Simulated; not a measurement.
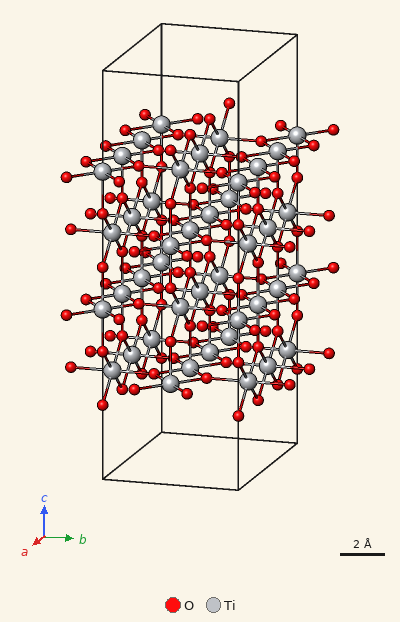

Fig. 1: The input geometry (ball-and-stick view of the 3 × 1 repeat of the cell, with the vacuum cut short, seen slightly off an axis; bonded neighbours outside the cell are drawn too). An atom can appear more than once, as a periodic image. Near neighbours in the periodic cell (some may lie outside the picture): O has 2 Ti at 1.94 Å; Ti has 5 O at 1.94 to 1.99 Å; Ti has 6 O at 1.94 to 1.99 Å; O has 3 Ti at 1.94 to 1.99 Å.

# Geometry relaxation of TiO2 (part 1 of 4)

System: TiO2 (slab, 24 atoms in the cell).
Method: DFT PBE, scalar-relativistic, plane waves, PAW, spin-polarised.

The structure derives from an entry of the Crystallography Open Database. The input holds or restrains some coordinates. Forces given for the steps count only the free coordinates. It belongs to a series of runs on one base structure; here: clean surface, atoms relaxed.

Input file
```yaml
crystal:
  lattice:
    - [2.959, 0.0, 0.0]
    - [0.0, 6.49689711, 0.0]
    - [0.0, 0.0, 29.2661414651]
  atoms:
    - { symbol: O, position: [0.0, 0.0, 0.2904380138] }
    - { symbol: Ti, position: [0.0, 0.5, 0.3335047693], spin: 1.0 }
    - { symbol: Ti, position: [0.5, 0.0, 0.3335047693], spin: 1.0 }
    - { symbol: O, position: [0.5, 0.306, 0.3335047693] }
    - { symbol: O, position: [0.5, 0.694, 0.3335047693] }
    - { symbol: O, position: [0.0, 0.0, 0.3765715352] }
    - { symbol: O, position: [0.0, 0.5, 0.4014348239] }
    - { symbol: Ti, position: [0.0, 0.0, 0.4445015898], spin: 1.0 }
    - { symbol: Ti, position: [0.5, 0.5, 0.4445015898], spin: 1.0 }
    - { symbol: O, position: [0.5, 0.806, 0.4445015898] }
    - { symbol: O, position: [0.5, 0.194, 0.4445015898] }
    - { symbol: O, position: [0.0, 0.5, 0.4875683556] }
    - { symbol: O, position: [0.0, 0.0, 0.5124316444] }
    - { symbol: Ti, position: [0.0, 0.5, 0.5554984102], spin: 1.0 }
    - { symbol: Ti, position: [0.5, 0.0, 0.5554984102], spin: 1.0 }
    - { symbol: O, position: [0.5, 0.306, 0.5554984102] }
    - { symbol: O, position: [0.5, 0.694, 0.5554984102] }
    - { symbol: O, position: [0.0, 0.0, 0.5985651761] }
    - { symbol: O, position: [0.0, 0.5, 0.6234284648] }
    - { symbol: Ti, position: [0.0, 0.0, 0.6664952307], spin: 1.0 }
    - { symbol: Ti, position: [0.5, 0.5, 0.6664952307], spin: 1.0 }
    - { symbol: O, position: [0.5, 0.806, 0.6664952307] }
    - { symbol: O, position: [0.5, 0.194, 0.6664952307] }
    - { symbol: O, position: [0.0, 0.5, 0.7095619862] }
basis:
  ecutwfc: 420.0
  fft_grid_basis: typed
kpoints:
  mp_grid: { grid: [9, 4, 1] }
hamiltonian:
  xc: pbe
  pseudopotentials: { kind: paw }
scf:
  occupations: { method: gaussian, width: 0.05 }
output:
  forces: true
  eigenvalues: true
  populations: true
efield:
  axis: 3
  dipole_correction: true
  ramp_width: 0.04
magnetization:
  spin_polarized: true
relax:
  adjacent_minimum: "off"
  f_tol: 0.04
  max_steps: 40
  constraints: [{ sites: [0, 1, 2, 3, 4, 5, 6, 7, 8, 9, 10, 11] }]
```

Command:
```bash
dft run input.yaml --threads 4 --pin off --max-ram 8847MiB --backend cpu --events-out ev --progress --plain --runs-dir out
```

Output
```
Engine: dft, aarch64-unknown-linux-gnu
Pseudopotentials: kind: paw
Pseudopotential: O, paw, valence charge 6, recommended cutoff 420 eV (normal), O.paw
Pseudopotential: Ti, paw, valence charge 12, recommended cutoff 420 eV (normal), Ti.paw
Functional definition: PBE
  parameter kappa = 0.804
  parameter beta = 0.06672455060314922
  exchange = pbe_x(kappa = kappa, mu = beta*pi^2/3)
  correlation = pbe_c(beta = beta)
Crystal: 24 atoms, lattice volume = 562.622 Å³
Basis set: ecut = 420 eV, 10881 PW (Γ), exchange–correlation on 40×90×400 points (8 copies of the dense FFT grid, shifted against one another)
Bands: 124, of which v1, the nominal top of the filled ones, is band 96 counted from 1 (95 counted from 0)
Symmetry: 4 space group operations
k-points: 15 of 36
Non-local potential: O, projectors of the file, l = 0: 2, l = 1: 2, l = 2: 1
Non-local potential: Ti, projectors of the file, l = 0: 3, l = 1: 2, l = 2: 3, l = 3: 1
PAW form: soft (Blöchl's): semilocal exchange-correlation on the pseudo side does not see the compensation charge
PAW one-centre angular grid: O, 110 points (default); XC on 64 Gauss nodes
PAW one-centre angular grid: Ti, 590 points (default); XC on 64 Gauss nodes
Initial density: superposition of atomic densities (neutral atoms: chi_scale 0, normalization atom)
Starting moments: Σ|m| = 8 μB on 8 of 24 sites
Initial wavefunctions: pseudopotential atomic-orbital guess
Functional: x = pbe(κ = 0.804, μ = 0.2195149727645171), c = pbe(β = 0.06672455060314922)
SCF iter   1: F=—  HF=-29140.629231 eV  |F-HF|=—  |Δ(HF+E_count)|=         —  Δρ=8.97e-2 (↑8.97e-2 ↓7.23e-2)  dr2=1.46e2  dr2_m=3.33e0  M=0.000 μB ∫|m|=1.569 μB  β_m=0.30  ethr=3.10e-3  p=-0.000 e·Å  D=-7.68e-14 V/Å  ΔV_dip=0.00 eV  dr2_dipole=4.24e-9  V_vac-E_F(+/−)=10.00/10.00 eV  ⟨swp⟩=5.8  Hψ=14853  notcnv=0  defer=3
Mixer restart at iter 1: flushing history
efield: sawtooth ramp at fractional position 0.9800 (placed from the atoms, in the widest stretch of the axis that holds none; the zero of the levels goes with the place), width 0.0400; the density the first Hamiltonian is built on has a dipole p = -0.000 e·Å; the dipole correction subtracts the counter field D = -7.68e-14 V/Å, which shifts the + side's vacuum level by +0.00 eV against the − side's; the planar-averaged density in the ramp window peaks in size at 8.0e-7 e/Å³
preconditioner: auto → Resta (q_TF=auto, 2.281 Å⁻¹)  ε∞=2.3  [insulator: Δε(μ)=4.104 eV  Ē_g=18.346 eV  σ=0.050 eV  W_gap=1.00  n_scr=94 (ndim 8)  ℏωp=20.8 eV  f_vac=0.515  D(μ)=0.00/eV (n_scr^D=0)  ε∞_Penn≈2.3  vacuum switching on, ρ_ref=2.4e-2 e/Å³]
spin=Collinear: Resta preconditioning applied to the charge; magnetization (m = ρ↑ − ρ↓) channel mixes plain (no charge-response kernel on spin).
SCF iter   2: F=—  HF=-29106.369171 eV  |F-HF|=—  |Δ(HF+E_count)|=    3.43e1  Δρ=2.96e-2 (↑2.96e-2 ↓2.28e-2)  dr2=1.05e1  dr2_m=1.43e0  M=0.000 μB ∫|m|=2.162 μB  β_m=0.30  ethr=3.10e-3  p=0.000 e·Å  D=1.81e-5 V/Å  ΔV_dip=-0.00 eV  dr2_dipole=2.84e-8  V_vac-E_F(+/−)=8.46/8.46 eV  ⟨swp⟩=4.0  Hψ=9409  notcnv=0  defer=617  κ⁻¹=1.0e0(r=1)
SCF iter   3: F=—  HF=-29103.543479 eV  |F-HF|=—  |Δ(HF+E_count)|=    2.83e0  Δρ=1.85e-2 (↑1.66e-2 ↓1.85e-2)  dr2=2.07e0  dr2_m=5.78e-1  M=0.000 μB ∫|m|=1.949 μB  β_m=0.30  ethr=3.10e-3  p=-0.000 e·Å  D=-2.72e-6 V/Å  ΔV_dip=0.00 eV  dr2_dipole=5.78e-8  V_vac-E_F(+/−)=7.64/7.64 eV  ⟨swp⟩=2.3  Hψ=6012  notcnv=0  defer=636  κ⁻¹=1.7e-2(r=2)
SCF iter   4: F=—  HF=-29105.134191 eV  |F-HF|=—  |Δ(HF+E_count)|=    1.59e0  Δρ=9.91e-3 (↑9.67e-3 ↓9.91e-3)  dr2=7.15e-1  dr2_m=2.33e-1  M=0.000 μB ∫|m|=1.497 μB  β_m=0.30  ethr=1.08e-3  p=0.000 e·Å  D=3.84e-5 V/Å  ΔV_dip=-0.00 eV  dr2_dipole=7.88e-8  V_vac-E_F(+/−)=7.21/7.21 eV  ⟨swp⟩=2.1  Hψ=5350  notcnv=0  defer=636
density mixer auto → msr1: gapped (density of states about μ 0.14 of a free-electron gas's, 94 screened modes)
SCF iter   5: F=—  HF=-29105.875275 eV  |F-HF|=—  |Δ(HF+E_count)|=   7.41e-1  Δρ=2.95e-3 (↑2.85e-3 ↓2.95e-3)  dr2=5.28e-2  dr2_m=3.13e-2  M=0.000 μB ∫|m|=0.719 μB  β_m=0.51  ethr=3.72e-4  p=-0.000 e·Å  D=-5.35e-6 V/Å  ΔV_dip=0.00 eV  dr2_dipole=3.46e-8  V_vac-E_F(+/−)=6.48/6.48 eV  ⟨swp⟩=3.1  Hψ=6612  notcnv=0  defer=636
SCF iter   6: F=—  HF=-29105.914018 eV  |F-HF|=—  |Δ(HF+E_count)|=         —  Δρ=2.10e-3 (↑1.41e-3 ↓2.10e-3)  dr2=2.46e-2  dr2_m=1.31e-2  M=0.000 μB ∫|m|=0.305 μB  β_m=0.51  ethr=2.75e-5  p=0.000 e·Å  D=8.64e-5 V/Å  ΔV_dip=-0.00 eV  dr2_dipole=8.17e-7  V_vac-E_F(+/−)=6.43/6.43 eV  ⟨swp⟩=2.5  Hψ=6121  notcnv=0  defer=625
SCF iter   7: F=—  HF=-29105.913707 eV  |F-HF|=—  |Δ(HF+E_count)|=   3.11e-4  Δρ=9.58e-4 (↑9.58e-4 ↓6.37e-4)  dr2=1.18e-3  dr2_m=2.95e-3  M=0.000 μB ∫|m|=0.147 μB  β_m=0.65  ethr=1.28e-5  p=-0.000 e·Å  D=-3.09e-5 V/Å  ΔV_dip=0.00 eV  dr2_dipole=7.98e-8  V_vac-E_F(+/−)=6.39/6.38 eV  ⟨swp⟩=2.0  Hψ=5485  notcnv=0  defer=625
SCF iter   8: F=—  HF=-29105.916793 eV  |F-HF|=—  |Δ(HF+E_count)|=   3.09e-3  Δρ=4.29e-4 (↑4.29e-4 ↓3.63e-4)  dr2=2.17e-3  dr2_m=5.11e-4  M=0.000 μB ∫|m|=0.061 μB  β_m=0.61  ethr=6.13e-7  p=0.000 e·Å  D=9.80e-5 V/Å  ΔV_dip=-0.00 eV  dr2_dipole=1.13e-6  V_vac-E_F(+/−)=6.38/6.38 eV  ⟨swp⟩=2.7  Hψ=7105  notcnv=0  defer=625
SCF iter   9: F=—  HF=-29105.916857 eV  |F-HF|=—  |Δ(HF+E_count)|=   6.40e-5  Δρ=2.08e-4 (↑1.96e-4 ↓2.08e-4)  dr2=4.07e-4  dr2_m=1.34e-4  M=0.000 μB ∫|m|=0.031 μB  β_m=0.59  ethr=6.13e-7  p=-0.000 e·Å  D=-6.10e-5 V/Å  ΔV_dip=0.00 eV  dr2_dipole=5.69e-7  V_vac-E_F(+/−)=6.37/6.37 eV  ⟨swp⟩=2.0  Hψ=5613  notcnv=0  defer=625
SCF iter  10: F=—  HF=-29105.916855 eV  |F-HF|=—  |Δ(HF+E_count)|=   1.54e-6  Δρ=7.80e-5 (↑5.85e-5 ↓7.80e-5)  dr2=6.32e-5  dr2_m=1.13e-5  M=0.000 μB ∫|m|=0.007 μB  β_m=0.54  ethr=2.12e-7  p=0.000 e·Å  D=5.01e-5 V/Å  ΔV_dip=-0.00 eV  dr2_dipole=4.28e-7  V_vac-E_F(+/−)=6.37/6.38 eV  ⟨swp⟩=2.2  Hψ=5543  notcnv=0  defer=625
SCF iter  11: F=—  HF=-29105.916852 eV  |F-HF|=—  |Δ(HF+E_count)|=   3.02e-6  Δρ=3.05e-5 (↑3.05e-5 ↓2.10e-5)  dr2=9.32e-6  dr2_m=1.20e-6  M=0.000 μB ∫|m|=0.002 μB  β_m=0.58  ethr=3.29e-8  p=-0.000 e·Å  D=-4.35e-5 V/Å  ΔV_dip=0.00 eV  dr2_dipole=3.12e-7  V_vac-E_F(+/−)=6.38/6.38 eV  ⟨swp⟩=2.2  Hψ=5528  notcnv=0  defer=625
iter 12 did not close the SCF: its close was put off for a magnetic moment that had not settled (scf_convergence_deferred on its scf_iter line)
SCF iter  12: F=-29105.916852 eV  HF=-29105.916863 eV  |F-HF|=1.16e-5  |Δ(HF+E_count)|=   1.12e-5  Δρ=2.52e-5 (↑2.06e-5 ↓2.52e-5)  dr2=1.28e-5  dr2_m=3.87e-7  M=0.000 μB ∫|m|=0.001 μB  β_m=0.54  ethr=4.85e-9  p=0.000 e·Å  D=6.55e-5 V/Å  ΔV_dip=-0.00 eV  dr2_dipole=7.25e-7  V_vac-E_F(+/−)=6.38/6.38 eV  ⟨swp⟩=11.4  Hψ=21366  notcnv=0
iter 13 did not close the SCF: its close was put off for a magnetic moment that had not settled (scf_convergence_deferred on its scf_iter line)
SCF iter  13: F=-29105.916860 eV  HF=-29105.916863 eV  |F-HF|=2.34e-6  |Δ(HF+E_count)|=   8.69e-7  Δρ=1.14e-5 (↑1.14e-5 ↓1.11e-5)  dr2=2.66e-6  dr2_m=1.46e-7  M=0.000 μB ∫|m|=0.001 μB  β_m=0.53  ethr=4.85e-9  p=-0.000 e·Å  D=-3.43e-5 V/Å  ΔV_dip=0.00 eV  dr2_dipole=2.03e-7  V_vac-E_F(+/−)=6.38/6.38 eV  ⟨swp⟩=2.4  Hψ=10926  notcnv=0
SCF iter  14: F=-29105.916862 eV  HF=-29105.916862 eV  |F-HF|=2.97e-7  |Δ(HF+E_count)|=   1.30e-7  Δρ=5.28e-6 (↑5.28e-6 ↓3.78e-6)  dr2=3.50e-7  dr2_m=4.24e-8  M=0.000 μB ∫|m|=0.000 μB  ethr=1.39e-9  p=0.000 e·Å  D=1.47e-5 V/Å  ΔV_dip=-0.00 eV  dr2_dipole=3.47e-8  V_vac-E_F(+/−)=6.38/6.38 eV  ⟨swp⟩=2.0  Hψ=10156  notcnv=0
WARN: the starting moments were not kept: the SCF closed with an absolute magnetisation of 4.5e-4 μB, where they sum to 8 μB in size (8 sites). That is at most 0.1 of that sum. Measured as dr2_m measures the in/out step, that magnetisation stands 1.7e-8 eV from none, at or under the dr2_threshold of 4.0e-5 eV: it is no larger than a step whose dr2_m would equal this threshold. The system may hold no moment; this SCF shows only that its start led to no more than that. To try another start: raise the starting moments (crystal.atoms[].spin, magnetization.per_species, magnetization.initial_magnetization, or on a non-collinear deck that types none of these the spinor_matrix: blocks that start its atoms; where the total moment is fixed, keep their sum and leave initial_magnetization as it is; typed ones take the place of any that the run laid by itself, positive ones on a crystal's lanthanoids without a Hubbard term where scf.initial_density.shell_occupations: [] is typed) or, if the notice of its spin-set hold's release reads "site moments contracting" or "site moments show no strong build", lengthen the hold (scf.mixing.spin_hold: { on: { confirm: 4 } }). Each may lead to a state that holds a moment. A second SCF, from the converged charge density, with the starting moments and any scf.initial_density.shell_occupations laid on it anew, would have followed, and was not run: the deck does not ask for one (magnetization.retry_lost_moments is false, the default). To let it run, set magnetization.retry_lost_moments: true and run the deck again, where that key's refused combinations let it; where memory then withholds it, that run's warning says so.
SCF 1 converged in 14 iterations: F = -29105.916862 eV  dr2 = 3.50e-7
  greatest PAW one-centre occupation: 0.999 electrons in one spin orbital (limit 2), on the Ti atom at site 8 (counted from 0), in its partial waves of l = 0
relax step   1: F+E_penalty+E_count = -29105.91686214 eV  Δ(F+E_penalty+E_count) = +0.000e0 eV  max|allowed force component| = 3.584e0 eV/Å  Δτ_max = 0.0000 Å  (14 SCF iters, dr2 threshold 4.00e-5 eV, accepted)
Initial density: handed on by an earlier stage of this run
Starting moments: Σ|m| = 8 μB on 8 of 24 sites; this step starts from the density that it was given
Initial wavefunctions: those handed on with the density
iter 1 solved again at ethr=1.66e-4 eV; its pass at ethr=3.10e-3 eV (dr2=3.19e-1 eV) is discarded
SCF iter   1: F=—  HF=-29106.577288 eV  |F-HF|=—  |Δ(HF+E_count)|=         —  Δρ=4.90e-3 (↑4.90e-3 ↓3.77e-3)  dr2=3.22e-1  dr2_m=3.59e-2  M=0.000 μB ∫|m|=0.041 μB  β_m=0.30  ethr=1.66e-4  p=0.000 e·Å  D=1.48e-5 V/Å  ΔV_dip=-0.00 eV  dr2_dipole=4.45e-3  V_vac-E_F(+/−)=6.37/6.37 eV  ⟨swp⟩=1.1  Hψ=11676  notcnv=0  defer=582
efield: sawtooth ramp at fractional position 0.9800 (handed on by an earlier solve), width 0.0400; the density the first Hamiltonian is built on has a dipole p = 0.000 e·Å; the dipole correction subtracts the counter field D = 1.48e-5 V/Å, which shifts the + side's vacuum level by -0.00 eV against the − side's; the planar-averaged density in the ramp window peaks in size at 7.4e-7 e/Å³
preconditioner: auto → Resta (q_TF=auto, 2.281 Å⁻¹)  ε∞=4.5  [insulator: Δε(μ)=1.411 eV  Ē_g=9.512 eV  σ=0.050 eV  W_gap=1.00  n_scr=94 (ndim 8)  ℏωp=17.7 eV  f_vac=0.533  D(μ)=0.00/eV (n_scr^D=0)  ε∞_Penn≈4.5  vacuum switching on, ρ_ref=6.6e-3 e/Å³]
spin=Collinear: Resta preconditioning applied to the charge; magnetization (m = ρ↑ − ρ↓) channel mixes plain (no charge-response kernel on spin).
SCF iter   2: F=—  HF=-29106.536336 eV  |F-HF|=—  |Δ(HF+E_count)|=   4.10e-2  Δρ=3.20e-3 (↑3.20e-3 ↓2.49e-3)  dr2=1.22e-1  dr2_m=1.89e-2  M=0.000 μB ∫|m|=0.030 μB  β_m=0.30  ethr=1.66e-4  p=-0.008 e·Å  D=-2.61e-3 V/Å  ΔV_dip=0.08 eV  dr2_dipole=9.72e-4  V_vac-E_F(+/−)=6.45/6.38 eV  ⟨swp⟩=2.0  Hψ=5245  notcnv=0  defer=582  κ⁻¹=1.0e0(r=1)
density mixer auto → broyden: gapped, where msr1 would fit the directions that read negative (density of states about μ 0.21 of a free-electron gas's, 94 screened modes)
SCF iter   3: F=—  HF=-29106.520713 eV  |F-HF|=—  |Δ(HF+E_count)|=   1.56e-2  Δρ=1.39e-3 (↑1.39e-3 ↓1.31e-3)  dr2=2.68e-2  dr2_m=4.40e-3  M=0.000 μB ∫|m|=0.016 μB  β_m=0.30  ethr=6.34e-5  p=-0.013 e·Å  D=-4.28e-3 V/Å  ΔV_dip=0.13 eV  dr2_dipole=2.35e-4  V_vac-E_F(+/−)=6.51/6.38 eV  ⟨swp⟩=2.0  Hψ=5938  notcnv=0  defer=590  κ⁻¹=1.3e-1(r=2)
SCF iter   4: F=—  HF=-29106.520663 eV  |F-HF|=—  |Δ(HF+E_count)|=   4.99e-5  Δρ=5.09e-4 (↑4.10e-4 ↓5.09e-4)  dr2=3.06e-3  dr2_m=1.38e-4  M=0.000 μB ∫|m|=0.004 μB  β_m=0.30  ethr=1.40e-5  p=-0.018 e·Å  D=-5.72e-3 V/Å  ΔV_dip=0.17 eV  dr2_dipole=3.25e-5  V_vac-E_F(+/−)=6.55/6.38 eV  ⟨swp⟩=2.1  Hψ=6439  notcnv=0  defer=594  κ⁻¹=1.5e-2(r=3)
SCF iter   5: F=—  HF=-29106.521312 eV  |F-HF|=—  |Δ(HF+E_count)|=   6.50e-4  Δρ=2.38e-4 (↑2.33e-4 ↓2.38e-4)  dr2=8.84e-4  dr2_m=3.99e-6  M=0.000 μB ∫|m|=0.002 μB  β_m=0.30  ethr=1.59e-6  p=-0.020 e·Å  D=-6.31e-3 V/Å  ΔV_dip=0.18 eV  dr2_dipole=2.51e-5  V_vac-E_F(+/−)=6.56/6.38 eV  ⟨swp⟩=2.3  Hψ=6182  notcnv=0  defer=595  κ⁻¹=1.5e-3(r=4)
SCF iter   6: F=—  HF=-29106.521528 eV  |F-HF|=—  |Δ(HF+E_count)|=   2.16e-4  Δρ=7.79e-5 (↑7.24e-5 ↓7.79e-5)  dr2=9.92e-5  dr2_m=3.37e-6  M=0.000 μB ∫|m|=0.001 μB  β_m=0.30  ethr=4.60e-7  p=-0.022 e·Å  D=-7.17e-3 V/Å  ΔV_dip=0.21 eV  dr2_dipole=1.54e-6  V_vac-E_F(+/−)=6.58/6.38 eV  ⟨swp⟩=2.0  Hψ=6447  notcnv=0  defer=593  κ⁻¹=1.3e-4(r=5)
SCF iter   7: F=—  HF=-29106.521596 eV  |F-HF|=—  |Δ(HF+E_count)|=   6.86e-5  Δρ=4.14e-5 (↑3.88e-5 ↓4.14e-5)  dr2=3.19e-5  dr2_m=5.10e-7  M=0.000 μB ∫|m|=0.000 μB  β_m=0.30  ethr=5.17e-8  p=-0.023 e·Å  D=-7.40e-3 V/Å  ΔV_dip=0.22 eV  dr2_dipole=3.34e-7  V_vac-E_F(+/−)=6.59/6.37 eV  ⟨swp⟩=2.0  Hψ=6245  notcnv=0  defer=592  κ⁻¹=3.1e-5(r=6)
SCF iter   8: F=-29106.521600 eV  HF=-29106.521640 eV  |F-HF|=4.04e-5  |Δ(HF+E_count)|=   4.36e-5  Δρ=3.60e-5 (↑3.60e-5 ↓3.59e-5)  dr2=4.72e-5  dr2_m=2.40e-8  M=0.000 μB ∫|m|=0.000 μB  ethr=1.66e-8  p=-0.024 e·Å  D=-7.57e-3 V/Å  ΔV_dip=0.22 eV  dr2_dipole=2.80e-7  V_vac-E_F(+/−)=6.60/6.37 eV  ⟨swp⟩=10.1  Hψ=17876  notcnv=0
the starting moments were not kept: the SCF closed with an absolute magnetisation of 1.0e-4 μB, where they sum to 8 μB in size (8 sites). That is at most 0.1 of that sum. Measured as dr2_m measures the in/out step, that magnetisation stands 1.4e-9 eV from none, at or under the dr2_threshold of 1.0e-4 eV: it is no larger than a step whose dr2_m would equal this threshold.
SCF 2 converged in 8 iterations: F = -29106.521600 eV  dr2 = 4.72e-5
[... from here on the iterations of each SCF are left out, up to the last one ...]
relax step   2: F+E_penalty+E_count = -29106.52159960 eV  Δ(F+E_penalty+E_count) = -6.047e-1 eV  max|allowed force component| = 2.498e0 eV/Å  Δτ_max = 0.1304 Å  (8 SCF iters, dr2 threshold 1.00e-4 eV, accepted)
[... from here on the SCF iterations and repeated set-up lines of each step are left out, up to the last step ...]
SCF 3 converged in 9 iterations: F = -29106.912090 eV  dr2 = 1.59e-6
relax step   3: F+E_penalty+E_count = -29106.91208957 eV  Δ(F+E_penalty+E_count) = -3.905e-1 eV  max|allowed force component| = 1.658e0 eV/Å  Δτ_max = 0.1492 Å  (9 SCF iters, dr2 threshold 1.00e-4 eV, accepted)
SCF 4 converged in 8 iterations: F = -29106.981637 eV  dr2 = 5.26e-6
relax step   4: F+E_penalty+E_count = -29106.98163674 eV  Δ(F+E_penalty+E_count) = -6.955e-2 eV  max|allowed force component| = 7.225e-1 eV/Å  Δτ_max = 0.1445 Å  (8 SCF iters, dr2 threshold 1.00e-4 eV, accepted)
SCF 5 converged in 8 iterations: F = -29106.944970 eV  dr2 = 2.86e-5
relax step   5: F+E_penalty+E_count = -29106.94496954 eV  Δ(F+E_penalty+E_count) = +3.667e-2 eV  max|allowed force component| = 1.065e0 eV/Å  Δτ_max = 0.1394 Å  (8 SCF iters, dr2 threshold 9.91e-5 eV, rejected (line search))
SCF 6 converged in 13 iterations: F = -29107.009881 eV  dr2 = 6.01e-9
relax step   6: F+E_penalty+E_count = -29107.00988089 eV  Δ(F+E_penalty+E_count) = -2.824e-2 eV  max|allowed force component| = 6.857e-2 eV/Å  Δτ_max = 0.0308 Å  (13 SCF iters, accepted)
```

Run time: the PBE relaxation behind this (24 atoms in its input) needed 12 min of wall time on 4 threads of Arm Neoverse V2, with a peak memory of 2.5 GiB. The host was shared, and the program was a development build.
